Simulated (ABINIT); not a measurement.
# Quasiparticle gap of RbCl (Pm-3m) in ABINIT, part 2 of 2

Wanted: ground state, empty states, screening and self-energy for RbCl (Pm-3m).

ABINIT 10.8.3; LDA and many-body steps on it, plane waves. Known limits of the many-body steps: not at the basis limit; no spin-orbit coupling; coarse k mesh.

So far. Step 2 (Ground state): The gap is indirect, with the least direct gap 0.10 eV higher. Step 3 (Bands along the symmetry lines): The gap is 4.523 eV, as in the run before at this level.

## 4. Empty states on the mesh, 2×2×2 mesh, 37 bands

Level of this step: DFT, LDA, plane waves, norm-conserving pseudopotentials (ABINIT).

The sums over transitions need many empty states on a uniform mesh; this step solves for them.

File run.abi:

```
acell 3*1.0 Angstrom
rprim 
  3.935970510000 0.000000000000 0.000000000000
  0.000000000000 3.935970510000 0.000000000000
  0.000000000000 0.000000000000 3.935970510000
ntypat 2
znucl 37 17
natom 2
typat 1 2
xred 
  0.000000000000 0.000000000000 0.000000000000
  0.500000000000 0.500000000000 0.500000000000
pp_dirpath "pseudos"
pseudos "Rb.upf, Cl.upf"
ecut 24
ngkpt 2 2 2
nshiftk 1
shiftk 0 0 0
kptopt 1
chksymbreak 0
iscf -2
irdden 1
istwfk *1
nband 37
nbdbuf 4
tolwfr 1e-09
nstep 60
prtvol 0
indata_prefix "in"
outdata_prefix "out"
tmpdata_prefix "tmp"
```

Run with:

```console
$ OMP_NUM_THREADS=1 mpirun -n 4 abinit run.abi > log
```

Numbers of over 12 decimals in the logs are rounded to 6 here.

The program printed:

```text
.Version 10.8.3 of ABINIT. v10.8.2 released Aug 2026.

 Symmetries : space group Pm -3 m (#221); Bravais cP (primitive cubic)
[... echo of the input left out ...]
== DATASET  1 ==================================================================
-   mpi_nproc: 4, omp_nthreads: 1 (-1 if OMP is not activated)

--- !DatasetInfo
iteration_state: {dtset: 1, }
dimensions: {natom: 2, nkpt: 4, mband: 37, nsppol: 1, nspinor: 1, nspden: 1, mpw: 2360, }
cutoff_energies: {ecut:  24.0, pawecutdg:  -1.0, }
electrons: {nelect:   1.60000000E+01, charge:   0.00000000E+00, occopt:   1.00000000E+00, tsmear:   1.00000000E-02, }

 Real(R)+Recip(G) space primitive vectors, cartesian coordinates (Bohr,Bohr^-1):
 R(1)=  7.4379063  0.0000000  0.0000000  G(1)=  0.1344464  0.0000000  0.0000000
 R(2)=  0.0000000  7.4379063  0.0000000  G(2)=  0.0000000  0.1344464  0.0000000
 R(3)=  0.0000000  0.0000000  7.4379063  G(3)=  0.0000000  0.0000000  0.1344464
 Unit cell volume ucvol=  4.1148320E+02 bohr^3
 Angles (23,13,12)=  9.00000000E+01  9.00000000E+01  9.00000000E+01 degrees

 getcut: wavevector=  0.0000  0.0000  0.0000  ngfft=  36  36  36
         ecut(hartree)=     24.000   => boxcut(ratio)=   2.19473

--- Pseudopotential description ------------------------------------------------
- Rb Generated using ONCVPSP code by D. R. Hamann
- 37.00000   9.00000  180309                  znucl, zion, pspdat
12 -1012 2 -1 2226                            pspcod,pspxc,lmax,lloc,mmax
     nproj     2     2     2
  pspatm : epsatm=   34.43095479
         --- l  ekb(1:nproj) -->
             0    9.016699   -0.508289
             1    3.217695   -0.387021
             2    1.152608   -1.054299
 pspatm: atomic psp has been read  and splines computed

- Cl Generated using ONCVPSP code by D. R. Hamann
- 17.00000   7.00000  180309                  znucl, zion, pspdat
12 -1012 2 -1 1016                            pspcod,pspxc,lmax,lloc,mmax
     nproj     2     2     2
  pspatm : epsatm=    8.88507506
         --- l  ekb(1:nproj) -->
[...]
pspatm: atomic psp has been read  and splines computed

--------------------------------------------------------------------------------

================================================================================
 prteigrs : about to open file out_EIG
 Non-SCF case, kpt    1 (  0.00000  0.00000  0.00000), residuals and eigenvalues=
  9.14E-10  5.52E-10  7.89E-11  2.87E-10  5.32E-10  2.20E-10  7.61E-10  7.06E-10
  2.87E-10  2.10E-10  8.91E-10  2.04E-10  5.21E-10  8.26E-10  2.58E-10  5.71E-10
  2.14E-10  2.87E-10  5.66E-10  2.07E-10  6.74E-10  5.58E-10  2.10E-10  3.95E-10
[...]
7.42E-10  3.53E-09  2.30E-05  8.92E-05  2.12E-04
 -9.1673E-01 -4.6998E-01 -3.2537E-01 -3.2537E-01 -3.2537E-01 -2.0484E-02
 -2.0484E-02 -2.0484E-02  1.4930E-01  2.0090E-01  2.0090E-01  3.8104E-01
  3.8104E-01  3.8104E-01  4.8565E-01  4.8565E-01  5.6385E-01  5.6385E-01
  5.6385E-01  6.1827E-01  6.1827E-01  6.1827E-01  6.2022E-01  6.2022E-01
  6.2022E-01  7.9812E-01  8.7473E-01  9.5776E-01  9.5776E-01  9.8443E-01
  9.8443E-01  1.0357E+00  1.0357E+00  1.0357E+00  1.2290E+00  1.2293E+00
  1.2311E+00
 prteigrs : prtvol=0 or 1, do not print more k-points.

--- !ResultsGS
iteration_state: {dtset: 1, }
comment   : Summary of ground state results
lattice_vectors:
- [  7.4379063,   0.0000000,   0.0000000, ]
- [  0.0000000,   7.4379063,   0.0000000, ]
- [  0.0000000,   0.0000000,   7.4379063, ]
lattice_lengths: [   7.43791,    7.43791,    7.43791, ]
lattice_angles: [ 90.000,  90.000,  90.000, ] # degrees, (23, 13, 12)
lattice_volume:   4.1148320E+02
convergence: {deltae:  0.000E+00, res2:  0.000E+00, residm:  9.966E-10, diffor:  0.000E+00, }
etotal    :  -4.36502463E+01
entropy   :   0.00000000E+00
fermie    :  -1.69342842E-02
cartesian_stress_tensor: null
pressure_GPa: null
xred      :
- [  0.0000E+00,   0.0000E+00,   0.0000E+00, Rb]
- [  5.0000E-01,   5.0000E-01,   5.0000E-01, Cl]
cartesian_forces: null
force_length_stats: {min: null, max: null, mean: null, }

 Integrated electronic density in atomic spheres:
 ------------------------------------------------
 Atom  Sphere_radius  Integrated_density
[...]
================================================================================

 ----iterations are completed or convergence reached----

 Mean square residual over all n,k,spin=   50.846E-11; max=  99.657E-11
 reduced coordinates (array xred) for    2 atoms
       0.000000000000      0.000000000000      0.000000000000
       0.500000000000      0.500000000000      0.500000000000

 cartesian coordinates (angstrom) at end:
    1      0.000000     0.000000     0.000000
    2      1.967985     1.967985     1.967985
 length scales=  1.889726125908  1.889726125908  1.889726125908 bohr
              =  1.000000000000  1.000000000000  1.000000000000 angstroms
 prteigrs : about to open file out_EIG
 Eigenvalues (hartree) for nkpt=   4  k points:
 kpt#   1, nband= 37, wtk=  0.12500, kpt=  0.0000  0.0000  0.0000 (reduced coord)
[...]
0.56385    0.56385    0.56385    0.61827    0.61827    0.61827    0.62022    0.62022
   0.62022    0.79812    0.87473    0.95776    0.95776    0.98443    0.98443    1.03566
   1.03566    1.03566    1.22901    1.22927    1.23105
 prteigrs : prtvol=0 or 1, do not print more k-points.

== END DATASET(S) ==============================================================
================================================================================

 -outvars: echo values of variables after computation  --------
            nband          37
             nkpt           4
          spgroup         221
 [... the other variables as echoed above ...]

 Calculation completed.
```

Run time: 11 s. Hardware: 4 MPI ranks of AMD EPYC 7571, shared host; peak memory 0.27 GiB; 43 s of CPU time.

This step gave:

```
gap                                                           : 4.523 eV
k of the valence top                                          : 0.5, 0.5, 0
k of the conduction bottom                                    : 0, 0, 0
least direct gap                                              : 4.620 eV
k points computed                                             : 4
lowest point of the top converged band, above the valence top : 27.69 eV
```

On this mesh the gap is 4.523 eV.

## 5. Screening, 2×2×2 mesh, 33 bands, screening to 87.1 eV

The RPA dielectric matrix is built and inverted for each q.

This step: RPA screening on LDA, plane waves, norm-conserving pseudopotentials.

Edit run.abi of step 4 so:

```diff
@@ -20,10 +20,11 @@
 chksymbreak 0
-iscf -2
-irdden 1
 istwfk *1
-nband 37
-nbdbuf 4
-tolwfr 1e-09
-nstep 60
-prtvol 0
+occopt 1
+irdwfk 1
+optdriver 3
+nband 33
+ecuteps 3.2
+inclvkb 2
+awtr 1
+symchi 1
 indata_prefix "in"
```

The program printed:

```text
.Version 10.8.3 of ABINIT. v10.8.2 released Aug 2026.

 Symmetries : space group Pm -3 m (#221); Bravais cP (primitive cubic)
[... echo of the input left out ...]
== DATASET  1 ==================================================================
-   mpi_nproc: 4, omp_nthreads: 1 (-1 if OMP is not activated)

--- !DatasetInfo
iteration_state: {dtset: 1, }
dimensions: {natom: 2, nkpt: 4, mband: 33, nsppol: 1, nspinor: 1, nspden: 1, mpw: 2360, }
cutoff_energies: {ecut:  24.0, pawecutdg:  -1.0, }
electrons: {nelect:   1.60000000E+01, charge:   0.00000000E+00, occopt:   1.00000000E+00, tsmear:   1.00000000E-02, }

 SCREENING: Calculation of the susceptibility and dielectric matrices

 Based on a program developped by R.W. Godby, V. Olevano, G. Onida, and L. Reining.
 Incorporated in ABINIT by V. Olevano, G.-M. Rignanese, and M. Torrent.
.Using double precision arithmetic ; gwpc =  8

[... cell and pseudopotentials left out ...]
--------------------------------------------------------------------------------

 ==== K-mesh for the wavefunctions ====
 Number of points in the irreducible wedge :     4
[... list of points left out ...]
 Together with 48 symmetry operations and time-reversal symmetry
 yields     8 points in the full Brillouin Zone.

 ==== Q-mesh for the screening function ====
 Number of points in the irreducible wedge :     4
[... list of points left out ...]
 Together with 48 symmetry operations and time-reversal symmetry
 yields     8 points in the full Brillouin Zone.

 setmesh: FFT mesh size selected  =    24x   24x   24
          total number of points  =        13824

 vcoul_init : cutoff-mode = AUXILIARY_FUNCTION
 q-points for optical limit:   1
     1)      0.000010    0.000020    0.000030

- screening: taking advantage of time-reversal symmetry
- Maximum band index for partially occupied states nbvw = 8
- Remaining bands to be divided among processors   nbcw = 25
- Number of bands treated by each node ~6

 Number of electrons calculated from density =   16.0000; Expected =   16.0000
 average of density, n =  0.038884
 r_s =    1.8311
 omega_plasma =   19.0213 [eV]

 calculating chi0 at frequencies [eV] :
  1    0.000000E+00    0.000000E+00
  2    0.000000E+00    1.902127E+01

--------------------------------------------------------------------------------
  q-point number  1        q = ( 0.000000, 0.000000, 0.000000) [r.l.u.]
--------------------------------------------------------------------------------
[... chi0 elements left out ...]
 For q-point:  0.000010 0.000020 0.000030
  dielectric constant =   3.1296
  dielectric constant without local fields =   3.6157

  Average fulfillment of the sum rule on Im[epsilon] for q-point    1 :     48.22  [%]
[... wings left out ...]
  q-point number  2        q = ( 0.500000, 0.000000, 0.000000) [r.l.u.]
--------------------------------------------------------------------------------
[... chi0 elements left out ...]
  Average fulfillment of the sum rule on Im[epsilon] for q-point    2 :     64.66  [%]

 [... 2 further q-points ...]
```

Elapsed: 6.3 s, on 4 MPI ranks; peak memory 0.36 GiB; 24 s of CPU time.

Numbers from this step:

```
ε∞ with local fields, on this mesh, along the program's q direction : 3.130
the same without local fields                                       : 3.616
plasma frequency                                                    : 19.02 eV
plane waves in the screening matrix                                 : 93
```

Local fields lower ε∞ by 13 %. On a Γ-centred mesh this coarse the value itself is usually too large, while a short band sum pulls it down.

## 6. Self-energy, 2×2×2 mesh, 33 bands, screening to 87.1 eV

The self-energy is evaluated for the states that the input lists, and the levels follow from it, in one-shot runs by the linearised quasiparticle equation.

This step: G0W0 on LDA, plane waves, norm-conserving pseudopotentials.

Edit run.abi of step 5 so:

```diff
@@ -23,8 +23,17 @@
 irdwfk 1
-optdriver 3
+optdriver 4
 nband 33
+gwcalctyp 0
+ecutsigx 24
+symsigma 1
+nkptgw 2
+kptgw 
+  0.5000000000 0.5000000000 0.0000000000
+  0.0000000000 0.0000000000 0.0000000000
+bdgw 
+  6 10
+  6 11
 ecuteps 3.2
-inclvkb 2
-awtr 1
-symchi 1
+irdscr 1
+ppmodel 1
 indata_prefix "in"
```

The program printed:

```text
.Version 10.8.3 of ABINIT. v10.8.2 released Aug 2026.

 Symmetries : space group Pm -3 m (#221); Bravais cP (primitive cubic)
[... echo of the input left out ...]
== DATASET  1 ==================================================================
-   mpi_nproc: 4, omp_nthreads: 1 (-1 if OMP is not activated)

--- !DatasetInfo
iteration_state: {dtset: 1, }
dimensions: {natom: 2, nkpt: 4, mband: 33, nsppol: 1, nspinor: 1, nspden: 1, mpw: 2360, }
cutoff_energies: {ecut:  24.0, pawecutdg:  -1.0, }
electrons: {nelect:   1.60000000E+01, charge:   0.00000000E+00, occopt:   1.00000000E+00, tsmear:   1.00000000E-02, }

 SIGMA: Calculation of the GW corrections

 Based on a program developped by R.W. Godby, V. Olevano, G. Onida, and L. Reining.
 Incorporated in ABINIT by V. Olevano, G.-M. Rignanese, and M. Torrent.
.Using double precision arithmetic ; gwpc =  8

[... cell and pseudopotentials left out ...]
--------------------------------------------------------------------------------

 ==== K-mesh for the wavefunctions ====
 Number of points in the irreducible wedge :     4
[... list of points left out ...]
 Together with 48 symmetry operations and time-reversal symmetry
 yields     8 points in the full Brillouin Zone.

 ==== Q-mesh for screening function ====
 Number of points in the irreducible wedge :     4
[... list of points left out ...]
 Together with 48 symmetry operations and time-reversal symmetry
 yields     8 points in the full Brillouin Zone.

 vcoul_init : cutoff-mode = AUXILIARY_FUNCTION
 q-points for optical limit:   1
     1)      0.000010    0.000020    0.000030
 setmesh: FFT mesh size selected  =    36x   36x   36
          total number of points  =        46656

 Number of electrons calculated from density =   16.0000; Expected =   16.0000
 average of density, n =  0.038884
 r_s =    1.8311
 omega_plasma =   19.0213 [eV]

 === KS Band Gaps ===
  >>>> For spin  1
   Minimum direct gap =   4.6201 [eV], located at k-point      :   0.0000  0.0000  0.0000
   Fundamental gap    =   4.5235 [eV], Top of valence bands at :   0.5000  0.5000  0.0000
                                       Bottom of conduction at :   0.0000  0.0000  0.0000
 SIGMA fundamental parameters:
 PLASMON POLE MODEL  1
 number of plane-waves for SigmaX                 2325
 number of plane-waves for SigmaC and W             93
 number of plane-waves for wavefunctions          2325
 number of bands                                    33
 number of independent spin polarizations            1
 number of spinorial components                      1
 number of k-points in IBZ                           4
 number of q-points in IBZ                           4
 number of symmetry operations                      48
 number of k-points in BZ                            8
 number of q-points in BZ                            8
 number of frequencies for dSigma/dE                 9
 frequency step for dSigma/dE [eV]                0.25
 number of omega for Sigma on real axis              0
 max omega for Sigma on real axis  [eV]           0.00
 zcut for avoiding poles [eV]                     0.10

 EPSILON^-1 parameters (SCR file):
 dimension of the eps^-1 matrix on file             93
 dimension of the eps^-1 matrix used                93
 number of plane-waves for wavefunctions          2325
 number of bands                                    33
 number of q-points in IBZ                           4
 number of frequencies                               2
 number of real frequencies                          1
 number of imag frequencies                          1

 matrix elements of self-energy operator (all in [eV])

 Perturbative Calculation

--- !SelfEnergy_ee
iteration_state: {dtset: 1, }
kpoint     : [   0.500,    0.500,    0.000, ]
spin       : 1
KS_gap     :    5.838
QP_gap     :    8.758
Delta_QP_KS:    2.920
data: !SigmaeeData |
     Band     E0 <VxcDFT>   SigX SigC(E0)      Z dSigC/dE  Sig(E)    E-E0       E
        6  -1.325 -13.412 -17.767   2.865   0.807  -0.239 -14.615  -1.203  -2.528
        7  -1.325 -13.412 -17.767   2.865   0.807  -0.239 -14.615  -1.203  -2.528
        8  -0.461 -14.135 -18.527   2.953   0.806  -0.241 -15.295  -1.159  -1.620
        9   5.377  -8.187  -3.322  -2.819   0.861  -0.162  -6.426   1.761   7.137
       10   6.177  -8.822  -3.834  -2.773   0.861  -0.162  -6.916   1.906   8.084

--- !SelfEnergy_ee
iteration_state: {dtset: 1, }
kpoint     : [   0.000,    0.000,    0.000, ]
spin       : 1
KS_gap     :    4.620
QP_gap     :    7.353
Delta_QP_KS:    2.733
data: !SigmaeeData |
     Band     E0 <VxcDFT>   SigX SigC(E0)      Z dSigC/dE  Sig(E)    E-E0       E
        6  -0.557 -14.071 -18.435   2.931   0.806  -0.240 -15.226  -1.155  -1.712
        7  -0.557 -14.071 -18.435   2.931   0.806  -0.240 -15.226  -1.155  -1.712
        8  -0.557 -14.071 -18.435   2.931   0.806  -0.240 -15.226  -1.155  -1.712
        9   4.063  -8.425  -3.597  -2.992   0.859  -0.164  -6.848   1.578   5.640
       10   5.467  -8.181  -3.334  -2.728   0.861  -0.161  -6.356   1.826   7.293
       11   5.467  -8.181  -3.334  -2.728   0.861  -0.161  -6.356   1.826   7.293

== END DATASET(S) ==============================================================
================================================================================

 -outvars: echo values of variables after computation  --------
           etotal      0.0000000000E+00
            nband          33
             nkpt           4
          spgroup         221
 [... the other variables as echoed above ...]

 Calculation completed.
```

Elapsed: 6.4 s, on 4 MPI ranks; peak memory 0.4 GiB; 24 s of CPU time.

This step gave:

```
G0W0 gap on the points computed              : 7.26 eV
starting gap on the mesh                     : 4.523 eV
k of the valence top                         : 0.5, 0.5, 0
k of the conduction bottom                   : 0, 0, 0
Z at the valence top                         : 0.806
Z at the conduction bottom                   : 0.859
least direct G0W0 gap on the computed points : 7.352 eV
```

The gap on the mesh goes from 4.52 eV to 7.26 eV, a correction of +2.74 eV.

Limits: finite bands, cutoff and mesh; no spin-orbit coupling; coarse k mesh. v1 is the top filled band, c1 the lowest empty one. The levels before and after the correction (eV, zero at the valence-band top of each column):

```tsv
	conduction bottom	valence top
Kohn-Sham	4.52	0.00
G0W0	7.26	0.00
```

```tsv
	level	energy (eV)
Kohn-Sham	(0.5 0.5 0) v3-v2	-0.864
Kohn-Sham	(0.5 0.5 0) v1	0.000
Kohn-Sham	(0.5 0.5 0) c1	5.837
Kohn-Sham	(0.5 0.5 0) c2	6.638
Kohn-Sham	Γ v3-v1	-0.097
Kohn-Sham	Γ c1	4.523
Kohn-Sham	Γ c2-c3	5.927
G0W0	(0.5 0.5 0) v3-v2	-0.908
G0W0	(0.5 0.5 0) v1	0.000
G0W0	(0.5 0.5 0) c1	8.757
G0W0	(0.5 0.5 0) c2	9.704
G0W0	Γ v3-v1	-0.092
G0W0	Γ c1	7.260
G0W0	Γ c2-c3	8.913
```

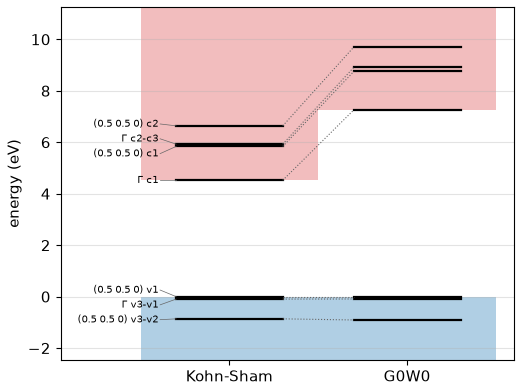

Levels before and after the correction. Shaded: valence and conduction bands.

## 7. Where the time went

Times are wall times on 4 MPI ranks of AMD EPYC 7571, shared host, good to a factor of about two.

```tsv
step	time	share	memory (GiB)
ground state	18 s	27 %	0.3
bands along the symmetry lines	25 s	38 %	0.29
empty states on the mesh	11 s	16 %	0.27
screening	6.3 s	9 %	0.36
self-energy	6.4 s	10 %	0.4
```

## 8. Results

| Quantity | Value |
| --- | --- |
| LDA gap | 4.52 eV, indirect |
| G0W0 gap on the mesh | 7.26 eV |
| GW settings | 2×2×2 mesh, 33 bands, screening to 87.1 eV, Godby-Needs plasmon pole |
| known limits | not at the basis limit; no spin-orbit coupling; coarse k mesh |

G0W0 moves the gap on the mesh from 4.52 eV to 7.26 eV (+2.74 eV), with Z of 0.81 and 0.86 at the edges. Local fields lower the RPA ε∞ on this mesh from 3.62 to 3.13; a Γ-centred mesh this coarse tends to raise both, most where the direct gap is narrow, while a short band sum lowers them. Only 2 of the mesh's irreducible points were corrected, so a valley elsewhere could overtake. Bands and cutoff are finite, so the gap is not at the basis limit. The miss can reach some tenths of an eV and take either sign; the mesh is an error of its own. In the G0W0 run levels were corrected at 2 k points alone, so a gap called «on the mesh» is the least over those, and an edge elsewhere would be missed. The 2×2×2 mesh is coarse for this cell, which bears on the long-range parts of exchange and screening. The many-body steps are scalar-relativistic: spin-orbit coupling is not in them.

[Paths, hosts, dates, memory and timing lines, banners, echoed tables and standing remarks are left out of the program output.]

[Logs are printed without paths, hosts, clocks, repeated set-up lines and the standing remarks that a program may print on its own settings, such as how far it seeks lower states.]

[Runs of the session that timed out or met a known fault of the program may be left out.]

[Hosts, paths, dates, database ids (printed as entryN), source tags and the programs' standing remarks are cut or masked in the printed files.]

[G0W0 gaps are taken among the corrected bands and points alone; a level outside them can change the order at an edge.]

[Where the unnamed code stands beside ABINIT at settings called matched, ABINIT's density can come from a denser mesh and the files from another edition; pairs whose starting gaps differed by over 0.03 eV were left out, so agreement reads better than it is.]
